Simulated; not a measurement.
# KF (Fm-3m): H_F, q = −1, part 2 of 2

Aim: the structure, spin and electronic states of H_F in KF (Fm-3m) with charge −1. The model is a cell of 54 host atoms with 1 F taken out and 1 H put in.

Plane-wave PAW DFT, PBEsol and HSE06; relaxation and single points of a defect supercell at fixed charge in a uniform background.

So far: Starting point; Relaxation, PBEsol.

### 3. Relaxing the atoms, HSE06

Level of this step: plane-wave PAW DFT, HSE06; relaxation of all atoms of a supercell at fixed charge in a uniform background; PAW set soft_1.

A change of functional changes the forces, most of all where a carrier localises, so the structure is relaxed again under HSE06.

The sampling is now the zone centre alone.

The input, qm1_M1.hrelax/input.yaml:

```yaml
crystal:
  checkpoint: "../qm1_M1.relax.run"
  host: checkpoint
total_charge: -1
basis:
  ecutwfc: 420
  xc_grid: 2
hamiltonian:
  xc: hse06
  pseudopotentials: { kind: paw, paw: { folder: soft_1 } }
kpoints:
  mp_grid: { grid: [1, 1, 1] }
magnetization:
  spin_polarized: true
  initial_magnetization: 1
  spin_locking: { lock_magnetization: hard }
scf:
  occupations: { method: fixed }
  max_iter: 80
output:
  forces: true
  charged_corrections:
    epsilon: 2.02
    static_epsilon: 6.21
    defect_position: [0.5, 0.5, 0.5]
relax:
  f_tol: 0.03
  max_steps: 40
  escape_saddle: false
checkpoint:
  read: "../qm1_M1.relax.run"
  write: "../qm1_M1.hrelax.run"
  compress: false
  write_wavefunctions: true
  write_every: 100000
```

The run is started by

```console
dft run input.yaml --threads 4 --pin off --max-ram 14131MiB --backend cpu --events-out ev --progress --plain --runs-dir out
```

Numbers of over 12 decimals in the logs are rounded to 6 here.

What it wrote:

```text
[...]
Warning: checkpoint.read: hamiltonian.xc differs: saved pbesol, current hse06; the SCF iterates under this deck's functional from the saved state
crystal.checkpoint: the structure is that of <dir>, a `relax` run, at its step 4: its result, under pbesol at a charge of -1 e; 54 atoms read, 0 with a starting moment; this deck's functional is hse06; crystal.structure_sha256 for this input is
exact exchange: scf.exx.singularity resolves to wigner_seitz, which cuts the screened interaction at the faces of the exchange supercell's Wigner-Seitz cell, so that each pair interacts once, at the shortest of its separations (the periodic images that this [...]
[...]
davidson cushion auto → on  (no smearing: the cushion is to keep the highest requested band from converging to the state above it; pin scf.eigensolver.cushion to override)
Crystal: 54 atoms, lattice volume = 1009.949 Å³
Basis set: ecut = 420 eV, 19795 PW (Γ), exchange–correlation on 160×160×160 points (8 copies of the dense FFT grid, shifted against one another)
Bands: 268, of which v1, the nominal top of the filled ones, is band 214 counted from 1 (213 counted from 0)
Symmetry: 1 space group operations
[...]
k-points: 1
[...]
Starting moments: Σ|m| = 1 μB on 54 of 54 sites; this step starts from the density that it was given
[...]
iter 1 solved again at ethr=2.78e-4 eV; its pass at ethr=1.00e-1 eV (dr2=1.19e0 eV) is discarded
[...]
SCF iter   8: F=-62614.671376 eV  HF=-62614.671377 eV  |F-HF|=2.44e-8  |Δ(HF+E_count)|=   1.62e-7  Δρ=1.29e-6 (↑1.29e-6 ↓1.24e-6)  dr2=3.52e-8  dr2_m=4.54e-9  M=1.000 μB ∫|m|=1.014 μB  ethr=6.58e-11  ⟨swp⟩=6.0  Hψ=1823  notcnv=0  defer=2
SCF 1 converged in 8 iterations: F = -62614.671376 eV  dr2 = 3.52e-8
[...]
Exchange kernel: α = 0.2500, screened, ω = 0.2079 Å⁻¹, Wigner–Seitz truncation, v(0) = 920.7640 eV·Å³, q-mesh 1×1×1, nearest image of the exchange supercell L = 11.26 Å, pair-density grid 45×45×45, without the augmentation charges, whose exchange is taken in [...]
Frozen-core exchange: fock
[...]
SCF iter   1: F=—  HF=-62633.569801 eV  |F-HF|=—  |Δ(HF+E_count)|=         —  Δρ=3.64e-3 (↑3.61e-3 ↓3.64e-3)  dr2=6.34e-1  dr2_m=9.51e-6  M=1.000 μB ∫|m|=1.020 μB  β_m=0.30  ethr=7.24e-5  ⟨swp⟩=5.0  Hψ=2922  notcnv=0
eigensolver tolerance schedule calibrated: the retry pair's looser diagonalisation under-reported the residual by θ = 0.50 (0.16/decade); [...]
SCF iter   2: F=—  HF=-62633.486588 eV  |F-HF|=—  |Δ(HF+E_count)|=   8.32e-2  Δρ=1.94e-3 (↑1.93e-3 ↓1.94e-3)  dr2=1.56e-1  dr2_m=2.92e-6  M=1.000 μB ∫|m|=1.019 μB  β_m=0.41  ethr=5.74e-5  ⟨swp⟩=3.0  Hψ=1385  notcnv=0
[...]
SCF iter   7: F=-62633.443509 eV  HF=-62633.443519 eV  |F-HF|=9.74e-6  |Δ(HF+E_count)|=   4.87e-5  Δρ=1.91e-5 (↑1.91e-5 ↓1.76e-5)  dr2=1.16e-5  dr2_m=6.65e-9  M=1.000 μB ∫|m|=1.017 μB  ethr=2.25e-8  ⟨swp⟩=5.0  Hψ=1585  notcnv=0
SCF 2 stopped early in 7 iterations: F = -62633.443509 eV  dr2 = 1.16e-5
  Residual-converged pass: ⟨swp⟩=3.0  Hψ=1495  notcnv=0  max |occ|·‖R‖ = 3.9e-6 eV (tolerance 6.7e-6 eV)  dr2=1.15e-5  dr2_m=6.59e-9  dr2_onsite=4.40e-7  max |Δocc| = 0.0e0
hybrid outer 1: dexx = +1.013e-1 eV, tail = 1.61e-4 eV
SCF iter   1: F=—  HF=-62633.444761 eV  |F-HF|=—  |Δ(HF+E_count)|=         —  Δρ=1.92e-5 (↑1.92e-5 ↓1.89e-5)  dr2=5.45e-6  dr2_m=1.41e-9  M=1.000 μB ∫|m|=1.017 μB  β_m=0.30  ethr=1.89e-7  ⟨swp⟩=3.0  Hψ=1336  notcnv=0
[...]
SCF iter   5: F=-62633.444762 eV  HF=-62633.444762 eV  |F-HF|=5.45e-8  |Δ(HF+E_count)|=   5.15e-8  Δρ=1.54e-6 (↑1.54e-6 ↓1.49e-6)  dr2=6.24e-8  dr2_m=7.22e-12  M=1.000 μB ∫|m|=1.017 μB  ethr=5.39e-11  ⟨swp⟩=3.0  Hψ=1185  notcnv=0
SCF 3 converged in 5 iterations: F = -62633.444762 eV  dr2 = 6.24e-8
[...]
hybrid outer 2: dexx = +1.906e-6 eV, tail = 1.72e-7 eV, Δε = 1.06e-3 eV (about 3.77e-5 eV left of the loop's levels), ΔF = 8.03e-4 eV/Å (tail 2.63e-4)
WARN: the filled states extend beyond the cell (their overlap across the Brillouin zone is 0.052, against 0 in a metal and nearly 1 for localised states). With one k-point a hybrid's gap, moments and forces can then be wrong. [...]
this state was not tested for a lower state beside it, because the functional holds exact exchange (a hybrid, or Hartree-Fock), whose exchange loop this test does not read (fock_operator); [...]
relax step   1: F+E_penalty+E_count = -62633.44476290 eV  Δ(F+E_penalty+E_count) = +0.000e0 eV  max|allowed force component| = 2.939e-2 eV/Å  Δτ_max = 0.0000 Å  (20 SCF iters, accepted)
hybrid SCF converged: 2 outer / 12 inner (+8 warm-up), last move |dexx| = 1.91e-6 eV, tail = 1.72e-7 eV
Magnetization: 1.0000 μB (214.0000 up, 213.0000 down)
Absolute magnetization: 1.0201 μB (∫|ρ↑−ρ↓|, with the PAW one-centre terms)
[...]
Per-site moments (μB) at R_I (Å): [(0.0043402, 1.093545), (0.00399424, 1.094479), (0.00446847, 1.094007), [... 51 left out ...]
Free energy (F): -62633.444763 eV
[...]
Internal energy: -62633.444763 eV  (E = F + TS)
E sigma→0 (E₀):  -62633.444763 eV
Fermi energy:    8.052093 (↑ 8.052093, ↓ 2.993551) eV
[...]
--- Forces (eV/Å), atoms counted from 1 ---
  atom   1  K     -0.00040609    -0.00027775    -0.00120910
  atom   2  F      0.00200358     0.00085079     0.00072807
  [... 25 atoms left out ...]
  atom  28  H      0.00060803     0.00064790    -0.00069022
  atom  29  K      0.00471485     0.00406503     0.02699651
  atom  30  F      0.00118459     0.00066007     0.00956039
  [... 2 atoms left out ...]
  atom  33  K      0.00425939     0.02938671     0.00430140
  [... 1 atom left out ...]
  atom  35  K     -0.02798292    -0.00315274    -0.00411330
  [... 4 atoms left out ...]
  atom  40  F      0.00417351    -0.00413420     0.00074617
  [... 4 atoms left out ...]
  atom  45  K      0.02857400     0.00419571     0.00281495
  atom  46  F      0.00826709     0.00201160     0.00089724
  atom  47  K     -0.00482387    -0.02790544    -0.00390369
  [... 3 atoms left out ...]
  atom  51  K     -0.00372199    -0.00342494    -0.02917028
  [... 3 atoms left out ...]
  max |Σ_I F_I| component: 3.25e-5 eV/Å
--- Charged-cell corrections in eV (Makov–Payne, q = -1.000 e, ε = 6.210) ---
[...]
E_corr1          = +0.333762  (monopole, q²α_M/2εL)
[...]
--- Band table (eV) ---
[...]
guard bands above this table: 25 of the run's 268 bands. The solve was not asked for them (output.publish_guard_bands: true or output.eigenvalues: true publishes all)
--- Relaxed structure (1 steps of the walk, 1 accepted, 0 SCFs on fresh bases) ---
  F+E_penalty+E_count = -62633.44476290 eV   max|allowed force component| = 2.939e-2 eV/Å
  atoms:
    - { symbol: K, position: [-0.000554, 0.000605, -0.000382] }
    - { symbol: F, position: [0.166045, 0.167126, 0.166278] }
    [... 25 atoms left out ...]
    - { symbol: H, position: [0.499451, 0.500603, 0.499552] }
    - { symbol: K, position: [0.330418, 0.331452, 0.668692] }
    - { symbol: F, position: [0.499248, 0.500328, 0.832821] }
    [... 2 atoms left out ...]
    - { symbol: K, position: [0.330269, 0.669638, 0.330550] }
    [... 1 atom left out ...]
    - { symbol: K, position: [0.330328, 0.669635, 0.668729] }
    [... 4 atoms left out ...]
    - { symbol: F, position: [0.832489, 0.167415, 0.499700] }
    [... 4 atoms left out ...]
    - { symbol: K, position: [0.668534, 0.331465, 0.330540] }
    - { symbol: F, position: [0.832485, 0.500454, 0.499487] }
    - { symbol: K, position: [0.668460, 0.331501, 0.668749] }
    [... 3 atoms left out ...]
    - { symbol: K, position: [0.668506, 0.669707, 0.330523] }
    [... 3 atoms left out ...]
```

It took 3.6 min on 4 threads of Arm Neoverse V1, shared host; peak memory 2.8 GiB.

Hardly anything moved in the relaxation; the energy changed by under 0.2 meV an atom.

The largest force component ends at 0.0294 eV/Å, within the tolerance of 0.03 eV/Å.

### 4. Levels and charges at this geometry

Exact exchange opens the gap and lessens the self-interaction that spreads bound carriers; this run is a single point that starts from the saved hybrid relaxation. This run also reports how far each state near the gap is spread, and the spin density at the nuclei.

The sampling is now one point at (¼, ¼, ¼).

The input, qm1_M1.hybq/input.yaml:

```yaml
crystal:
  checkpoint: "../qm1_M1.hrelax.run"
  host: checkpoint
total_charge: -1
basis:
  ecutwfc: 420
  xc_grid: 2
hamiltonian:
  xc: hse06
  pseudopotentials: { kind: paw, paw: { folder: soft_1 } }
kpoints:
  mp_grid: { grid: [1, 1, 1], shift: [0.25, 0.25, 0.25] }
magnetization:
  spin_polarized: true
  initial_magnetization: 1
  spin_locking: { lock_magnetization: hard }
scf:
  occupations: { method: fixed }
  max_iter: 80
output:
  forces: true
  charged_corrections:
    epsilon: 2.02
    static_epsilon: 6.21
    defect_position: [0.5, 0.5, 0.5]
  eigenvalues: true
  eigenstates: { localisation: true }
  populations: true
  efg: {}
  write_density: true
  write_potential: true
  volumetric_format: npy
checkpoint:
  read: "../qm1_M1.hrelax.run"
  write: "../qm1_M1.hybq.run"
  compress: false
  write_wavefunctions: false
  write_every: 100000
```

What it wrote:

```text
[...]
Warning: kpoints.mp_grid.shift: disabling space-group detection — at a shift other than 0 and half a step a hybrid functional's run that is held to the crystal's symmetry can end above its lowest state, and by default nothing tells of it, so the full k-mesh [...]
[...]
Crystal: 54 atoms, lattice volume = 1009.949 Å³
Basis set: ecut = 420 eV, 19795 PW (Γ), exchange–correlation on 160×160×160 points (8 copies of the dense FFT grid, shifted against one another)
Bands: 268, of which v1, the nominal top of the filled ones, is band 214 counted from 1 (213 counted from 0)
Symmetry: 1 space group operations
k-points: 1
[...]
Stability of the state it starts from, as read at its close in the collinear treatment: not read, because the functional holds exact exchange (a hybrid, or Hartree-Fock), whose exchange loop this test does not read (fock_operator); its run was given moments
[...]
--- Charged-cell corrections in eV (Makov–Payne, q = -1.000 e, ε = 2.020 of the electrons, 6.210 with the ions) ---
[...]
E_corr1          = +1.026070  (monopole, q²α_M/2εL)
  F Makov-Payne    = n/a  (the rows are of the electrons' constant alone; dft place-levels tells what screens the charge)
[...]
--- Band table (eV) ---
[...]
--- Löwdin populations: 54 sites ---
  site symbol       q [e]    m [muB]
     0      K      8.1650     0.0362
     1      F      7.8077     0.0044
  [... 25 atoms left out ...]
    27      H      1.6367     0.0228
    28      K      8.1793     0.0173
    29      F      7.8079     0.0038
  [... 2 atoms left out ...]
    32      K      8.1793     0.0173
  [... 1 atom left out ...]
    34      K      8.1793     0.0173
  [... 4 atoms left out ...]
    39      F      7.8077     0.0036
  [... 4 atoms left out ...]
    44      K      8.1793     0.0173
    45      F      7.8079     0.0038
    46      K      8.1793     0.0173
  [... 3 atoms left out ...]
    50      K      8.1793     0.0173
  [... 3 atoms left out ...]
  spilling = 0.004346 (of n_electrons = 427.000000)
[key lines of the parts left out:]
Magnetization: 1.0000 μB (214.0000 up, 213.0000 down)
Free energy (F): -62633.274405 eV
Fermi energy:    8.224985 (↑ 8.224985, ↓ 2.996560) eV
```

Wall time 11 min (4 threads); peak memory 4.7 GiB.

In the SCF lines HF is the Harris–Foulkes energy and dr2 the Hartree energy of the density residual, in eV; the loop may stop once dr2 is under the threshold and the program's other checks hold. Hψ counts applications of the Hamiltonian.

Under HSE06 at one point at (¼, ¼, ¼) the largest force component on this structure is 0.03 eV/Å.

States next to the filling edge at the first k-point, on the run's own zero (eigenstates.tsv). The participation number counts the atoms that a state is spread over, of 54; bands count from 0.

```csv
spin,band,energy (eV),occupation,participation,largest share on,share
down,207,-0.157,1.00,18.5,F52,0.09
down,208,-0.157,1.00,18.4,F20,0.08
down,209,-0.154,1.00,20.8,F36,0.07
down,210,-0.121,1.00,22.7,F36,0.06
down,211,-0.121,1.00,22.7,F36,0.06
down,212,2.997,1.00,1.5,H28,0.83
down,213,8.456,0.00,53.0,F4,0.02
down,214,9.657,0.00,49.7,H28,0.05
down,215,10.018,0.00,20.8,H28,0.14
down,216,10.018,0.00,20.8,H28,0.14
down,217,10.328,0.00,35.3,H28,0.09
up,208,-0.162,1.00,18.3,F36,0.08
up,209,-0.162,1.00,20.9,F36,0.07
up,210,-0.126,1.00,22.8,F36,0.06
up,211,-0.126,1.00,22.8,F36,0.06
up,212,2.939,1.00,1.4,H28,0.83
up,213,8.225,1.00,52.9,F4,0.02
up,214,9.587,0.00,50.6,H28,0.04
up,215,9.979,0.00,22.8,H28,0.13
up,216,9.979,0.00,22.8,H28,0.13
up,217,10.271,0.00,37.8,H28,0.08
up,218,10.437,0.00,36.0,K1,0.08
```

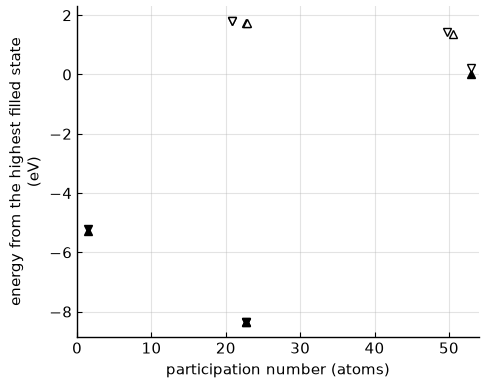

States next to the filling edge at the first k-point: energy against spread. Filled marks are occupied, open marks empty; triangles up and down are the spins.

Under HSE06 at one point at (¼, ¼, ¼), the highest filled state is spin up, spread over 53 of 54 atoms, and the lowest empty one, 0.23 eV above it, is spin down, spread over 53 of 54 atoms.

Valence electrons by atom (Löwdin), nearest atoms first, with the excess over far atoms of the same element, which can also hold differences between inequivalent host sites (the log counts sites from 0):

```csv
atom,distance from the centre (Å),electrons,excess
H28,0.01,1.637,-
K47,2.69,8.179,0.015
K45,2.69,8.179,0.015
K29,2.69,8.179,0.015
K51,2.69,8.179,0.015
K35,2.69,8.179,0.015
K33,2.70,8.179,0.015
F46,3.74,7.808,0.000
```

The largest moments in the atoms' spheres: H28 0.01, K15 0.01, K11 0.01, K39 0.01, K31 0.01, K23 0.01 μB.

Isotropic hyperfine couplings from the contact spin densities (Fermi contact term with core polarisation, no dipolar part), the largest:

```csv
atom,isotope,distance from the centre (Å),contact spin density (e/Å³),A (MHz)
F4,19F,6.49,0.382,238.2
F8,19F,6.50,0.382,238.1
F52,19F,6.50,0.382,238.0
F20,19F,6.50,0.382,237.9
F48,19F,6.50,0.382,237.9
F36,19F,6.50,0.381,237.7
F42,19F,5.30,0.347,216.6
F18,19F,5.31,0.347,216.6
F50,19F,5.31,0.347,216.5
F6,19F,5.31,0.347,216.5
```

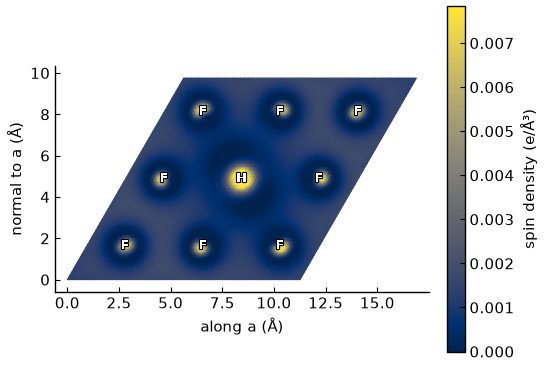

Spin density in the ac plane at fractional y = 0.500, through the centre, with atoms of F and H within 0.45 Å of it.

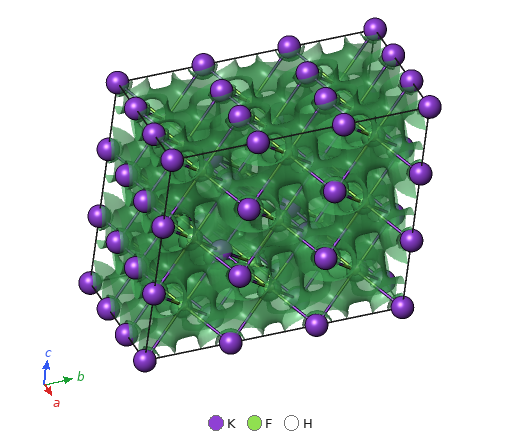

Surface of spin density = 0.0011 e/Å³, which holds about 70 % of the integral of its size. Bonds to atoms that aren't drawn are left out.

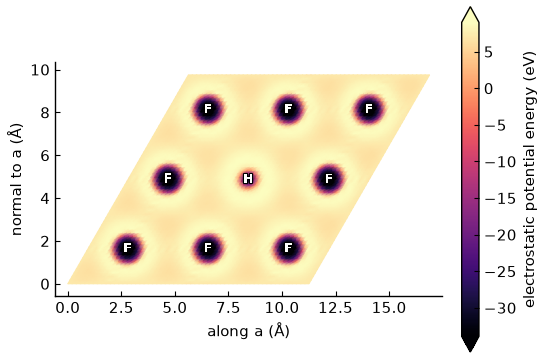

Electrostatic potential energy in the ac plane at fractional y = 0.500, through the centre, with atoms of F and H within 0.45 Å of it. With pseudopotentials it is smooth inside the atoms' cores, unlike the true potential.

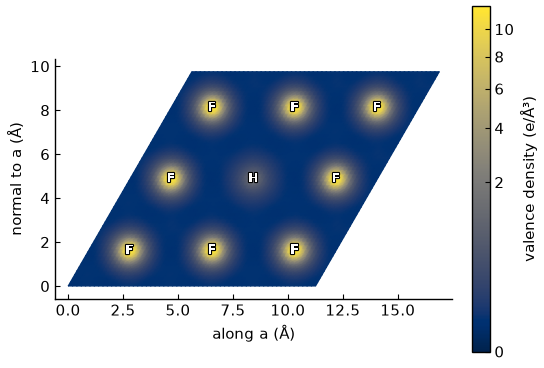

Valence density in the ac plane at fractional y = 0.500, through the centre, with atoms of F and H within 0.45 Å of it. It is the smooth field of the valence electrons, not physical close to the nuclei. The colour scale is stretched toward low values.

From the caveats of place-levels on the HSE06 run of this state at one point at (¼, ¼, ¼), each cut to its opening words:

- charge −1 (1 μB): how wide its charge is, is not read beside other atoms or cores, and a band state would take no correction
- charge −1 (1 μB): a band-filling correction moves a carrier to the host's band edge, which changes its energy by -0.345 eV
- charge −1 (1 μB): its alignment with the host at atomic sites is doubtful: the cell is too small to show whether the defect's potential has decayed: take a larger one
- charge −1 (1 μB): flagged: gap may close across zone
- charge −1 (1 μB): flagged: stability check not made

### 5. Results

| Quantity | Value |
| --- | --- |
| charge | −1 |
| total moment | 1.00 μB, locked in the input |
| energy gained in the first finished relaxation of this state as set up | 0.22 eV, from the randomly displaced start |
| largest displacement from the ideal sites (PBEsol) | 0.04 Å |
| neighbours of H28 (PBEsol) | K 2.69, K 2.69, K 2.69, K 2.69, K 2.69, K 2.69 Å |
| move of H28 off its site | 0.00 Å |
| highest filled state at the first k-point | spin up, spread over 53 of 54 atoms |
| lowest empty state at the first k-point | 0.23 eV above it, spin down, spread over 53 of 54 atoms |
| largest moment in an atom's sphere | 0.01 μB on H28, 0.0 Å from the centre |

At charge −1 the cell relaxes by 0.22 eV from its start (a figure that depends in part on that start) in its first finished relaxation; after the last one (PBEsol) atoms stand up to 0.04 Å from the ideal sites; at the first k-point the highest filled state is spread over 53 of 54 atoms and the lowest empty one lies 0.23 eV above it. place-levels (HSE06) holds charge −1 at 1 μB, and puts (0/−1) at 8.35 eV (with band filling) above the valence top, with a gap of 8.29 eV. The energy fell by 0.222 eV from the randomly displaced start; against the sites as typed, K51 ends farthest off, by 0.04 Å, once the mean shift is taken out. The forces under HSE06 were under the tolerance (0.03 eV/Å) from the start, so no atom moved. Under HSE06 at one point at (¼, ¼, ¼), the place-levels run that reads this state adds a band-filling term of -0.34 eV, which it does where it finds carriers beyond a band edge of the host. Under HSE06 the spin or a carrier reads as spread out; as far as it is, those hyperfine couplings shrink as the cell grows and aren't those of a centre alone. Keep in mind: one k-point off the zone centre stands for the whole zone.

[Logs are printed without paths, hosts, clocks, repeated set-up lines and the standing remarks that a program may print on its own settings, such as how far it seeks lower states.]

[Hosts, paths, dates, database ids (printed as entryN), source tags and the programs' standing remarks are cut or masked in the printed files.]

[A defect's name tells the site on which it was built; relaxed atoms can leave that site.]

[For some hosts the program warned that the k-mesh of the response run may be too coarse for force constants and the static dielectric constant; such warnings are not shown here.]
